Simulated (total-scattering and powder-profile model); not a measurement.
# G(r) of TiCl₃ with X-rays and with neutrons

TiCl₃ (space group P312, No. 149), with a = 6.106 Å and c = 19.057 Å (computed by DFT). Both functions were computed from this structure, cut at Q = 18 Å⁻¹.

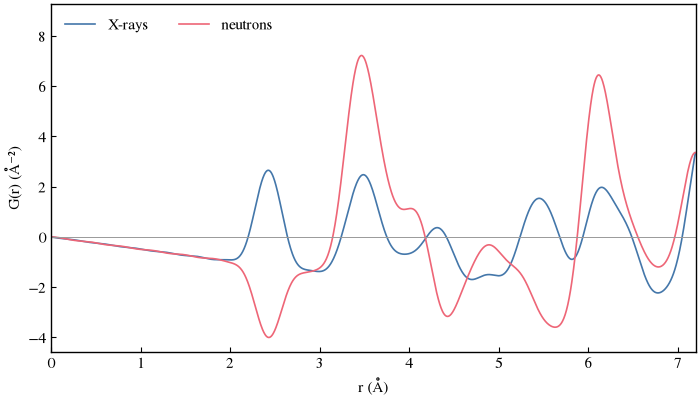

Every pair of atoms contributes at the same distance to both curves, but not with the same weight, since it counts by the product of what both atoms scatter. Ti–Cl pairs, nearest at 2.43 Å, have a weight of 1.12 with X-rays and −0.82 with neutrons (1 would be a pair of average scatterers). With a negative weight such pairs lower the curve where they lie. X-rays weigh atoms by their electrons (Ti 22 and Cl 17), neutrons by nuclear scattering lengths (Ti −3.4 fm and Cl 9.6 fm). The structure is taken as given: this run doesn't tell whether it is the form that the compound takes at room conditions.
